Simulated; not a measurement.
# CdH₂O₂: the ¹⁷O central transition at 7.05 and 14.1 T

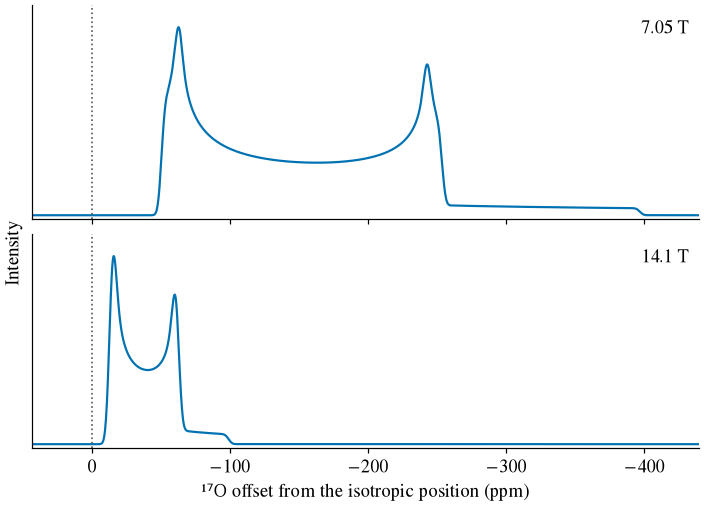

CdH₂O₂ in the monoclinic space group C2. The field gradients at the nuclei come from a PBEsol calculation by the program. ¹⁷O has spin 5/2. Drawn is its central transition under fast spinning, to second order in the quadrupolar coupling, with 4.8 ppm of broadening; dotted lines mark the isotropic shift.

| site | neighbours | atoms in the computed cell | C_Q (MHz) | η |
| --- | --- | --- | --- | --- |
| O | the oxygen of a hydroxyl group | 2 | 6.62 | 0.06 |

The steps and horns of the line aren't separate sites; they belong to crystallites turned differently against the field. The second-order effect pulls the line to the right of its isotropic position, the centre of gravity of O by 158.8 ppm at 7.05 T and by 39.7 ppm at 14.1 T. In ppm it falls with the square of the field, so the line also narrows by the same factor, 4.0. The run says nothing on whether this crystal structure is the stable one.

Run time: 1.2 s on 4 threads of Arm Neoverse V2, shared host (SCF and fields at the nuclei, PBEsol, CdH2O2, 5 atoms, k-mesh 6×6×4, cutoff 420 eV).
